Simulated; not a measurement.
# The band structure of MoTe₂, by element

MoTe₂ in the hexagonal space group P6₃/mmc, a = 3.518 Å and c = 13.974 Å. A PBE calculation with spin–orbit coupling by the program (a plane-wave cutoff of 600 eV and 18 × 18 × 4 k-points). The size of the dots shows how much of each state lies on each element, as shares of the weight projected on atoms.

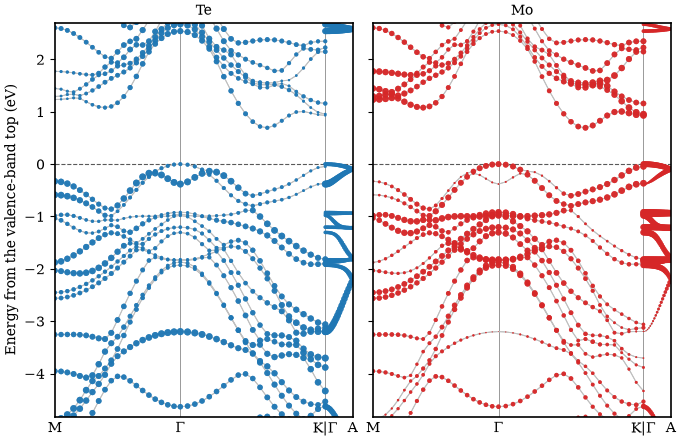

At the valence-band top, at Γ, 68 % of the weight lies on Mo and 32 % on Te. At the conduction-band bottom, between K and Γ (about 40 % of the way from K), 66 % of the weight lies on Mo and 34 % on Te. On the lines shown, the highest filled state is at Γ, the lowest empty one between K and Γ (about 40 % of the way from K). The gap between them is 0.69 eV and indirect; the smallest vertical gap is 0.98 eV, at K. PBE as a rule gives too small a gap, so the measured one is probably larger.

Measured cost: 3.1 min on 4 threads of Intel Xeon 6975P-C (Granite Rapids), shared host (SCF and bands, PBE, spin-orbit, Te2Mo, 6 atoms, k-mesh 18×18×4, cutoff 600 eV).
